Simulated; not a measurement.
# Neighbours in Ba₂EuNbO₆, shell by shell

Ba₂EuNbO₆ (space group Fm3̄m, No. 225), a = 8.591 Å. Cell and atoms were relaxed with PBE.

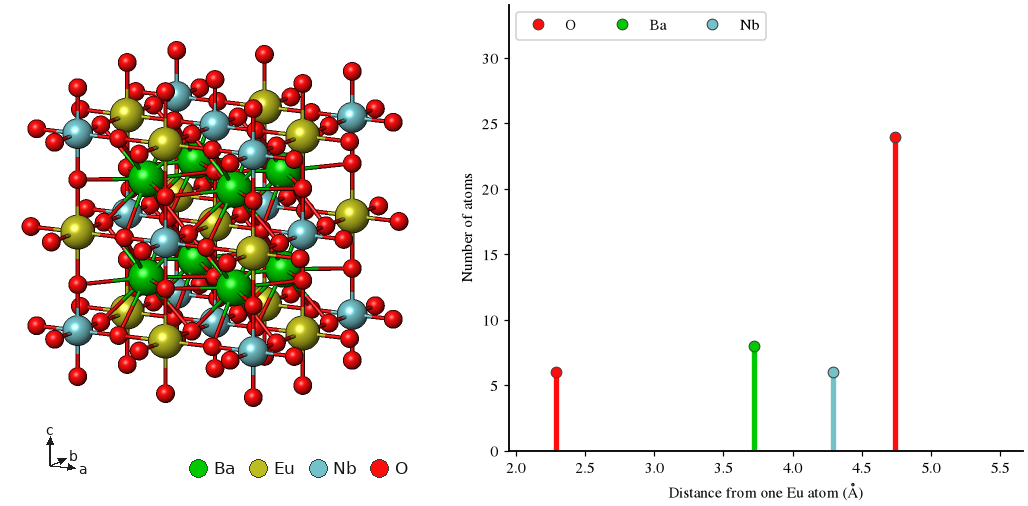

Counting outward from one Eu, the atoms come in shells: 6 O at 2.29 Å, 8 Ba at 3.72 Å, 6 Nb at 4.30 Å and 24 O at 4.74 Å. These are the distances at which a pair distribution function of the crystal peaks.

| distance (Å) | element | atoms |
| --- | --- | --- |
| 2.291 | O | 6 |
| 3.720 | Ba | 8 |
| 4.296 | Nb | 6 |
| 4.740 | O | 24 |

Whether Ba₂EuNbO₆ takes this structure at room conditions isn't tested here.

Measured cost: 70 s on 4 threads of Arm Neoverse V1, shared host (cell relaxation, PBE, spin-polarised, Ba2EuNbO6, 10 atoms, k-mesh 6×6×6, cutoff 420 eV).
